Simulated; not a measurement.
# SiPN (singlet): trial inputs and their diagnosis at a displaced geometry (v2)

3 inputs are run for SiPN (singlet) as typed; the log has to tell whether the result can be used and what must change.

The runs use an electronic-structure code, Gaussian basis; the settings change from run to run.

16 further runs of the same task are left out: 10 that didn't finish, 6 set aside as unsound or not needed.

### 1 The geometry

The geometry is a PBE0/def2-TZVP stationary point (not a proven minimum) with its atoms shifted at random (size 0.100 Å).

3 atoms, charge 0, spin multiplicity 1.

Atoms are counted from 1 here; the program's logs count them from 0.

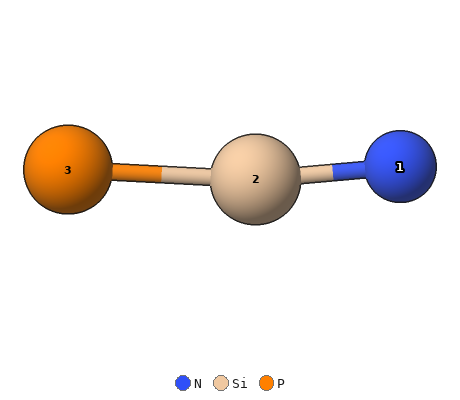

The geometry (nitrogen blue, silicon light orange, phosphorus orange); atoms are numbered from 1 in the order of the file.

### 2 Try 1

File in.yaml:

```yaml
crystal:
  periodic: [false, false, false]
  atoms:
    - {symbol: N, position_ang: [0.084376, 0.005225, 1.754598]}
    - {symbol: Si, position_ang: [-0.080498, 0.013599, 0.157891]}
    - {symbol: P, position_ang: [-0.003878, -0.018825, -1.912489]}
basis:
  gaussian: {orbitals: cc-pVDZ}
correlation: {active_space: {ras: {orbitals: [18, 0, 32], electrons: 33, max_holes: 2, max_particles: 2}, fixed_orbitals: true}}
accuracy: high
output: {forces: true}
```

Started as:

```bash
dft run in.yaml --threads 1 --pin off --events-out ev --progress --plain --max-ram 2393MiB
```

The log of the run:

```text
Functional definition: HF
  name "HF"
  cite "Fock, Z. Phys. 61, 126 (1930) doi:10.1007/BF01340294"
  parent pbe
  exchange = exact_x
  correlation = 0
992 factors; integrals over basis functions are off by at most 3.4e-9 eV
mean field evaluation 1: about -18601.1555 eV, gradient 5.2e1 eV
mean field evaluation 2: about -18601.3896 eV, gradient 5.2e1 eV
mean field evaluation 4: about -18609.3970 eV, gradient 7.1e0 eV
mean field evaluation 8: about -18610.0923 eV, gradient 8.4e-1 eV
mean field evaluation 16: about -18610.1324 eV, gradient 1.8e-6 eV
mean field evaluation 32: about -18609.9060 eV, gradient 6.6e0 eV
mean field evaluation 64: about -18610.1120 eV, gradient 1.3e-8 eV
mean field evaluation 96: about -18610.1033 eV, gradient 8.9e-1 eV
mean field evaluation 128: about -18597.6588 eV, gradient 2.5e1 eV
mean field evaluation 160: about -18609.8387 eV, gradient 7.3e0 eV
mean field evaluation 192: about -18608.0909 eV, gradient 8.2e0 eV
mean field evaluation 224: about -18610.1290 eV, gradient 4.9e-1 eV
mean field -18610.13243621 eV, -683.9097526297 hartree, gradient 3.2e-8 eV, S^2 0.000000; 9 other end points of the search recorded, 0 dependent functions left out
reference -18610.13243621 eV, -683.9097526297 hartree; 18, 18 occupied and 32, 32 virtual orbitals, 992 factors
Error: 33 electrons in 50 orbitals form no window around the highest filled level of the reference
```

It took 3.3 s on 1 thread of Arm Neoverse V2, shared host.

**Diagnosis.** The run stopped with an error. The electron count of the restricted space is wrong. To mend it, count the correlated electrons again.

### 3 Try 2

File in.yaml:

```yaml
crystal:
  periodic: [false, false, false]
  atoms:
    - {symbol: N, position_ang: [0.084376, 0.005225, 1.754598]}
    - {symbol: Si, position_ang: [-0.080498, 0.013599, 0.157891]}
    - {symbol: P, position_ang: [-0.003878, -0.018825, -1.912489]}
basis:
  gaussian: {orbitals: "6-31++G**"}
hamiltonian: {xc: r2scan}
correlation: {active_space: {window: {electrons: 2, orbitals: 2}}}
```

Launched as before.

The log of the run:

```text
Error: invalid value for `correlation.active_space`: it starts from restricted Hartree–Fock orbitals; set hamiltonian.xc: hf without magnetization.spin_polarized
```

Wall time 0.03 s (1 thread of Arm Neoverse V2, shared host).

**Diagnosis.** The run was refused. An active space is asked on a functional's orbitals. Fix: start from Hartree-Fock.

### 4 Try 3

File in.yaml:

```yaml
crystal:
  periodic: [false, false, false]
  atoms:
    - {symbol: N, position_ang: [-0.030498, 0.313599, 0.457891]}
    - {symbol: Si, position_ang: [-0.080498, 0.013599, 0.157891]}
    - {symbol: P, position_ang: [-0.003878, -0.018825, -1.912489]}
basis:
  gaussian: {orbitals: "6-31G*", point_charges: [{charge: 1.00, position_ang: [3.508, -0.859, 0.919]}]}
magnetization: {spin_polarized: false}
hamiltonian: {xc: hf}
output: {orbitals: {seedname: orbitals}}
```

The command is unchanged.

The log of the run:

```text
Functional definition: HF
  name "HF"
  cite "Fock, Z. Phys. 61, 126 (1930) doi:10.1007/BF01340294"
  parent pbe
  exchange = exact_x
  correlation = 0
472 factors; integrals over basis functions are off by at most 8.2e-4 eV
mean field evaluation 1: about -18140.5361 eV, gradient 5.4e1 eV
mean field evaluation 2: about -18142.5777 eV, gradient 5.2e1 eV
mean field evaluation 4: about -18147.3160 eV, gradient 7.6e0 eV
mean field evaluation 8: about -18147.5515 eV, gradient 9.5e-1 eV
mean field evaluation 16: about -18147.5747 eV, gradient 6.9e-5 eV
mean field -18147.57474041 eV, -666.9110708423 hartree, gradient 6.9e-5 eV, S^2 0.000000; 0 other end points of the search recorded, 0 dependent functions left out
reference -18147.57474041 eV, -666.9110708423 hartree; 18, 18 occupied and 35, 35 virtual orbitals, 472 factors
Total energy: -18147.57474041 eV, -666.9110708423 hartree
```

It took 0.3 s on 1 thread of Arm Neoverse V2, shared host.

Diagnosis: The run converged, which proves nothing about the input. One atom lies on top of another. The shortest distance is 0.43 Å, against 1.61 Å in the geometry of step 1. Its energy belongs to another geometry. Fix: restore its position.

### 5 How the runs ended

| try | level | ended | cause | time |
| --- | --- | --- | --- | --- |
| 1 | CISD/cc-pVDZ | stopped by an error | the electron count of the restricted space is wrong | 3.3 s |
| 2 | CASSCF(2,2)/6-31++G** | refused | an active space is asked on a functional's orbitals | 0.03 s |
| 3 | HF/6-31G* | converged | one atom lies on top of another | 0.3 s |

1 stopped by an error, 1 refused, 1 converged. The input that converges on a wrong geometry or spin is the dangerous one: no error points at it, so geometry and ⟨S²⟩ have to be checked.
